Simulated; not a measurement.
**How many bands does the GW gap of CaSnO3 (R-3) need?**

Aim: see how the G0W0 gap of CaSnO3 (R-3) on LDA moves with empty bands and screening cutoff, and what each rung costs.

Program: an electronic-structure code. Level of theory: G0W0 on LDA, plane waves, PAW. Results are calculated unless marked as measured.

### Step 1. Set-up

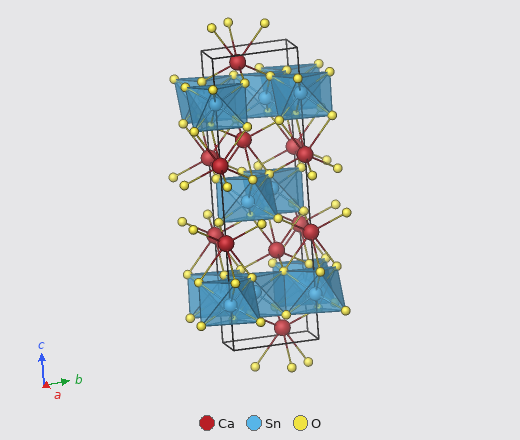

Start, viewed slightly off an axis; calcium red, tin blue, oxygen yellow. This picture shows the conventional cell, with its axes. Some periodic images of atoms are drawn too.

The cell and positions come from the Crystallography Open Database and are kept as given unless a step says otherwise.

### Step 2. 396 empty bands, screening to 120 eV

Now the one-shot GW correction: screening in the RPA, then the self-energy of the levels asked for. This step takes hard PAW files.

File input.yaml:

```yaml
crystal:
  lattice:
    - [2.7435189152, 1.5839713842, 5.0955018022]
    - [-2.7435189152, 1.5839713842, 5.0955018022]
    - [0.0, -3.1679427685, 5.0955018022]
  atoms:
    - { symbol: Ca, position: [0.633, 0.633, 0.633] }
    - { symbol: Ca, position: [0.367, 0.367, 0.367] }
    - { symbol: Sn, position: [0.8447, 0.8447, 0.8447] }
    - { symbol: Sn, position: [0.1553, 0.1553, 0.1553] }
    - { symbol: O, position: [0.8, 0.04, 0.447] }
    - { symbol: O, position: [0.04, 0.447, 0.8] }
    - { symbol: O, position: [0.447, 0.8, 0.04] }
    - { symbol: O, position: [0.2, 0.96, 0.553] }
    - { symbol: O, position: [0.96, 0.553, 0.2] }
    - { symbol: O, position: [0.553, 0.2, 0.96] }
kpoints:
  mp_grid: { grid: [4, 4, 4] }
hamiltonian:
  xc: lda
  pseudopotentials: { kind: paw, source: dft }
scf:
  occupations: { method: fixed }
gw:
  n_empty_bands: 396
  ecut_chi: 120
  qp_bands: [v2, c2]
  qp_kpoints: band_edges
  screening: { model: contour_deformation }
```

Launch:

```sh
> dft run input.yaml --threads 3 --pin off --max-ram 64512MiB --backend cuda --events-out ev --progress --plain --runs-dir out --devices 1 --max-vram 24GiB  # rebuilt from the run's record
```

Numbers of over 12 decimals in the logs are rounded to 6 here.

Log:

```text
GPUs: using 1 of 1 available (devices: 1).
Engine: dft, x86_64-unknown-linux-gnu
Pseudopotentials: kind: paw
Pseudopotential: Ca, paw, valence charge 10, recommended cutoff 520 eV (normal), Ca.paw
Pseudopotential: Sn, paw, valence charge 22, recommended cutoff 640 eV (normal), Sn.paw
Pseudopotential: O, paw, valence charge 6, recommended cutoff 930 eV (normal), O.paw
Functional definition: SPW92
  exchange = slater_x
  correlation = pw_c
device memory: the entry about to start is reckoned to put 5.0 GiB on a device that reports 66.6 GiB free (of which the cap on the GPU budget leaves the run 24.0 GiB)
GPU FFT provider: cuFFT
GPU libraries: cuBLAS 13.8.2, cuFFT 12.4.0, cuSOLVER 12.3.4
Crystal: 10 atoms, lattice volume = 132.860 Å³
Basis set: ecut = 930 eV, 8575 PW (Γ)
Bands: 60, of which v1, the nominal top of the filled ones, is band 50 counted from 1 (49 counted from 0)
Symmetry: 6 space group operations
Space group: R-3 (ITA 148), of the structure as read, at distance tolerance 5.1e-5 Å
k-points: 14 of 64
Non-local potential: Ca, projectors of the file, l = 0: 2, l = 1: 2, l = 2: 2, l = 3: 1
Non-local potential: Sn, projectors of the file, l = 0: 3, l = 1: 3, l = 2: 3, l = 3: 2
Non-local potential: O, projectors of the file, l = 0: 2, l = 1: 2, l = 2: 1
PAW form: soft (Blöchl's): semilocal exchange-correlation on the pseudo side does not see the compensation charge
PAW frozen core: Ca, regenerated for the run's functional, and the local potential with it (the file was generated under x = pbe(κ = 0.804, μ = 0.219515), c = pbe(β = 0.066725))
PAW frozen core: Sn, regenerated for the run's functional, and the local potential with it (the file was generated under x = pbe(κ = 0.804, μ = 0.219515), c = pbe(β = 0.066725))
PAW frozen core: O, regenerated for the run's functional, and the local potential with it (the file was generated under x = pbe(κ = 0.804, μ = 0.219515), c = pbe(β = 0.066725))
PAW one-centre angular grid: Ca, 194 points (default); XC on 64 Gauss nodes
PAW one-centre angular grid: Sn, 590 points (default); XC on 64 Gauss nodes
PAW one-centre angular grid: O, 110 points (default); XC on 64 Gauss nodes
Initial density: superposition of atomic densities (chi_scale 0.1, normalization cell, long waves kept (reshape's long-wave potential 0.03 eV rms))
Initial wavefunctions: pseudopotential atomic-orbital guess
GPU buffer pool allocated for 373248 grid points (all kernels)
GPU transforms: local potential and band sums: pruned to the plane-wave sphere, on 64×64×64
Functional: x = slater, c = lda
SCF iter   1: F=—  HF=-26049.722674 eV  |F-HF|=—  |Δ(HF+E_count)|=         —  Δρ=7.78e-2  dr2=1.11e1  ethr=3.10e-3  ⟨swp⟩=6.1  Hψ=3127  notcnv=0  defer=101
preconditioner: auto → Resta (q_TF=auto, 2.602 Å⁻¹)  ε∞=4.0  [insulator: Δε(μ)=3.266 eV  Ē_g=16.613 eV  n_scr=46 (ndim 8)  ℏωp=28.8 eV  f_vac=0.002  ε∞_Penn≈4.0]
SCF iter   2: F=—  HF=-26046.690136 eV  |F-HF|=—  |Δ(HF+E_count)|=    3.03e0  Δρ=3.39e-2  dr2=2.22e0  ethr=3.10e-3  ⟨swp⟩=4.3  Hψ=1813  notcnv=0  defer=93
SCF iter   3: F=—  HF=-26046.017282 eV  |F-HF|=—  |Δ(HF+E_count)|=   6.73e-1  Δρ=1.89e-2  dr2=3.84e-1  ethr=2.22e-3  ⟨swp⟩=4.0  Hψ=1462  notcnv=0  defer=104
SCF iter   4: F=—  HF=-26045.920793 eV  |F-HF|=—  |Δ(HF+E_count)|=   9.65e-2  Δρ=5.44e-3  dr2=4.27e-2  ethr=3.84e-4  ⟨swp⟩=3.4  Hψ=1284  notcnv=0  defer=110
SCF iter   5: F=—  HF=-26045.913555 eV  |F-HF|=—  |Δ(HF+E_count)|=   7.24e-3  Δρ=1.25e-3  dr2=2.42e-3  ethr=4.27e-5  ⟨swp⟩=3.6  Hψ=1124  notcnv=0  defer=112
SCF iter   6: F=—  HF=-26045.913695 eV  |F-HF|=—  |Δ(HF+E_count)|=   1.40e-4  Δρ=3.17e-4  dr2=1.54e-4  ethr=2.42e-6  ⟨swp⟩=2.9  Hψ=1099  notcnv=0  defer=112
SCF iter   7: F=—  HF=-26045.913703 eV  |F-HF|=—  |Δ(HF+E_count)|=   7.21e-6  Δρ=9.44e-5  dr2=1.10e-5  ethr=1.54e-7  ⟨swp⟩=2.0  Hψ=1393  notcnv=0  defer=112
SCF iter   8: F=—  HF=-26045.913703 eV  |F-HF|=—  |Δ(HF+E_count)|=   3.64e-7  Δρ=3.23e-5  dr2=9.33e-7  ethr=1.10e-8  ⟨swp⟩=2.0  Hψ=1507  notcnv=0  defer=108
SCF iter   9: F=-26045.913703 eV  HF=-26045.913703 eV  |F-HF|=1.54e-9  |Δ(HF+E_count)|=   4.87e-8  Δρ=4.79e-6  dr2=3.46e-8  ethr=1.00e-10  ⟨swp⟩=13.9  Hψ=4618  notcnv=0
SCF 1 converged in 9 iterations: F = -26045.913703 eV  dr2 = 3.46e-8
  greatest PAW one-centre occupation: 1.001 electrons in one spin orbital (limit 2), on the Sn atom at site 3 (counted from 0), in its partial waves of l = 0
device memory: the entry about to start is reckoned to put 5.9 GiB (of the 6.1 GiB reckoned in all, the device holds 0.1 GiB already) on a device that reports 74.2 GiB free (of which the cap on the GPU budget leaves the run 23.9 GiB)
NSCF: frozen V_eff on 14 k-points
the band table was solved once the SCF had ended and its energy, with any forces and stress, was formed, with the checks that follow a solve (3161 applications of the Hamiltonian). They found nothing against the state; the energy, forces and stress were not computed again (output.eigenvalues in the input reference)
device memory: the entry about to start is reckoned to put 6.4 GiB on a device that reports 74.9 GiB free (of which the cap on the GPU budget leaves the run 24.0 GiB)
NSCF: frozen V_eff on 14 k-points
G₀W₀ screening: q 1/14
[... further progress lines ...]
device memory: the entry about to start is reckoned to put 1.4 GiB on a device that reports 70.5 GiB free (of which the cap on the GPU budget leaves the run 24.0 GiB)
NSCF: frozen V_eff on 1 k-points
device memory: the entry about to start is reckoned to put 1.4 GiB on a device that reports 70.5 GiB free (of which the cap on the GPU budget leaves the run 24.0 GiB)
NSCF: frozen V_eff on 1 k-points
device memory: the entry about to start is reckoned to put 1.4 GiB on a device that reports 70.4 GiB free (of which the cap on the GPU budget leaves the run 24.0 GiB)
NSCF: frozen V_eff on 1 k-points
SCF converged after 9 iterations
Free energy (F): -26045.913703 eV
Harris-Foulkes:  -26045.913703 eV  (|F-HF|=1.54e-9)
Internal energy: -26045.913703 eV  (E = F + TS)
E sigma→0 (E₀):  -26045.913703 eV
Fermi energy:    8.224944 eV
--- Per-component energies (eV) ---
  E_band       = -1680.799949
  E_kinetic    = 3718.010617
  E_local      = -15941.462976  (includes V_loc(G=0)·N_el)
  E_nonlocal   = 1580.291675
  E_hartree    = 6026.392616
  E_xc         = -1271.639613
  E_vxc        = -1626.808441  (∫ρ·V_xc dr)
  E_paw        = -10807.717505  (= ΣΔE_a)
  E_vpaw       = -1463.622976  (= ΣTr[D̂ρ^β])
  E_aug_tail   = 0.000093  (compensation charges beyond the density's cutoff)
  E_ewald      = -9352.627859
  E_core_change = 2.839248  (= ΣΔE_core)
  E_smearing   = -0.000000  (= −TS)
  E_closure    = -0.000000  (closes the sum)
  Σ components = -26045.913703   (vs F -26045.913703, Δ=0.00e0)
--- Band table (eV; the first three rows and the last of 14) ---
  k-point 0: bands = [... 46 lower, 7.8571, 7.8758, 7.9063, 7.9063, 11.4958, 14.7179, 14.9512, 14.9512, ... 6 higher]
  k-point 1: bands = [... 46 lower, 7.8444, 7.9195, 8.0037, 8.1161, 12.5310, 14.4660, 14.6588, 14.7778, ... 6 higher]
  k-point 2: bands = [... 46 lower, 7.8914, 8.0015, 8.0269, 8.0428, 13.7754, 14.2844, 14.7201, 14.7441, ... 6 higher]
  k-point 13: bands = [... 46 lower, 8.0184, 8.0184, 8.0241, 8.0241, 12.8956, 14.6157, 15.1373, 15.1373, ... 6 higher]
--- G₀W₀: contour deformation, 6 samples at zero and on the imaginary axis and 2 off it, 64 q-points, 396 empty bands' worth ---
  eigenvalues of the whole cell's RPA ε∞ on this k-mesh (on a slab, of 1 + 4πα/V) = 3.4129, 3.8017, 3.8017; static W/v taken at q = 0 is 0.271842
  bands read: the sum over 446 bands ends inside a degenerate multiplet in 1 slot, whose members it reads at an even weight; the widest, k=13: bands 446 to 447 (counted from 1) at 1/2 each
  gw.qp_kpoints: band_edges: 14 of 14 stored k-points solved, in 1 pass; an edge of the gap read off the rows below is read off those points alone
    ik  band        ε_KS         Σx   Σc(E_QP)       V_xc       Z   E_QP_lin       E_QP  E_QP is
     0    49      7.9063   -25.9216     4.3974   -20.8055  0.7628     7.1808     7.1875  root
     0    50      7.9063   -25.9216     4.3974   -20.8055  0.7628     7.1808     7.1875  root
     0    51     11.4958   -11.4258    -3.4726   -16.0001  0.8294    12.6054    12.5975  root
     0    52     14.7179    -7.6402    -5.0007   -14.6080  0.8145    16.7375    16.6850  root
     1    49      8.0037   -25.8926     4.4989   -20.6625  0.7606     7.2654     7.2725  root
     1    50      8.1161   -26.2845     4.4115   -21.1762  0.7627     7.4130     7.4192  root
     1    51     12.5310   -12.7011    -3.4971   -17.4527  0.8181    13.7971    13.7854  root
     1    52     14.4660    -7.4388    -4.8421   -14.1284  0.8206    16.3557    16.3135  root
     2    49      8.0269   -25.9245     4.5495   -20.6225  0.7610     7.2668     7.2744  root
     2    50      8.0428   -25.7613     4.6157   -20.3807  0.7590     7.2700     7.2780  root
     2    51     13.7754   -12.8530    -4.0516   -18.4545  0.8094    15.3489    15.3253  root
     2    52     14.2844    -9.3498    -4.6670   -15.8089  0.8183    16.1131    16.0765  root
     3    49      8.0573   -26.0688     4.4530   -20.8915  0.7619     7.3262     7.3331  root
     3    50      8.2143   -26.3370     4.4889   -21.1369  0.7622     7.4966     7.5031  root
     3    51     12.6268   -12.7340    -3.5963   -17.6436  0.8179    13.9534    13.9402  root
     3    52     14.3062    -7.2617    -4.8250   -13.9082  0.8226    16.1679    16.1277  root
     4    49      8.0743   -26.2141     4.4612   -21.0506  0.7614     7.3655     7.3719  root
     4    50      8.2056   -26.1059     4.5670   -20.7948  0.7609     7.4544     7.4617  root
     4    51     13.6344   -12.5965    -4.1006   -18.2763  0.8123    15.2375    15.2136  root
     4    52     14.1936    -8.5996    -4.7387   -15.1373  0.8214    16.0298    15.9926  root
     5    49      8.0558   -26.1220     4.4694   -20.9385  0.7618     7.3351     7.3418  root
     5    50      8.1990   -26.2072     4.5475   -20.9264  0.7610     7.4586     7.4657  root
     5    51     13.4776   -12.2815    -4.0280   -17.8392  0.8141    15.0290    15.0072  root
     5    52     14.3095    -7.6893    -4.6867   -14.1187  0.8213    16.0881    16.0522  root
[...]
12    49      8.0099   -26.0950     4.4709   -20.9039  0.7620     7.2829     7.2897  root
    12    50      8.1236   -26.0703     4.5247   -20.8081  0.7613     7.3789     7.3861  root
    12    51     13.8207   -11.6993    -4.4315   -17.8887  0.8149    15.6107    15.5787  root
    12    52     14.1773   -10.7709    -4.5701   -17.1316  0.8131    16.0038    15.9678  root
    13    49      8.0241   -26.3061     4.4724   -21.1231  0.7617     7.3069     7.3134  root
    13    50      8.0241   -26.3061     4.4724   -21.1231  0.7617     7.3069     7.3134  root
    13    51     12.8956   -13.6684    -3.7433   -18.8404  0.8136    14.3410    14.3242  root
    13    52     14.6157   -10.6665    -3.9215   -15.8763  0.8149    15.9210    15.9039  root
```

It took 53 s on 1 × NVIDIA H100 80GB HBM3 (shared by 3 runs) with 3 threads of AMD EPYC 7R13 (Zen 3), shared host; peak memory 2.6 GiB.

Numbers from this step:

| Quantity | Value |
| --- | --- |
| bands summed | 446 |
| RPA ε∞ on this mesh (eigenvalues) | 3.413, 3.802, 3.802 |
| plane waves in the screening matrix | 399 |
| q-points in the mesh | 64 |
| G0W0 gap on the mesh | 5.094 eV |
| k of the valence top | 0, 0.25, 0.25 |
| k of the conduction bottom | 0, 0, 0 |
| starting gap on the mesh | 3.271 eV |
| Z at the valence top | 0.7622 |
| Z at the conduction bottom | 0.8294 |
| least direct G0W0 gap on the computed points | 5.410 eV |

The gap on the mesh goes from 3.27 eV to 5.09 eV, a correction of +1.82 eV. Between the two edge states, bare exchange in place of the xc potential would open the gap by 9.77 eV, and correlation takes back 7.96 eV.

(Continued in part 2 of 2.)

[Paths, hosts, dates, memory and timing lines, banners, echoed tables and standing remarks are left out of the program output.]

[Logs are printed without paths, hosts, clocks, repeated set-up lines and the standing remarks that a program may print on its own settings, such as how far it seeks lower states.]

[Runs of the session that timed out or met a known fault of the program may be left out.]

[Cells called generated may have been cut or substituted from an entry of the Crystallography Open Database or the Materials Project.]

[Hosts, paths, dates, database ids (printed as entryN), source tags and the programs' standing remarks are cut or masked in the printed files.]
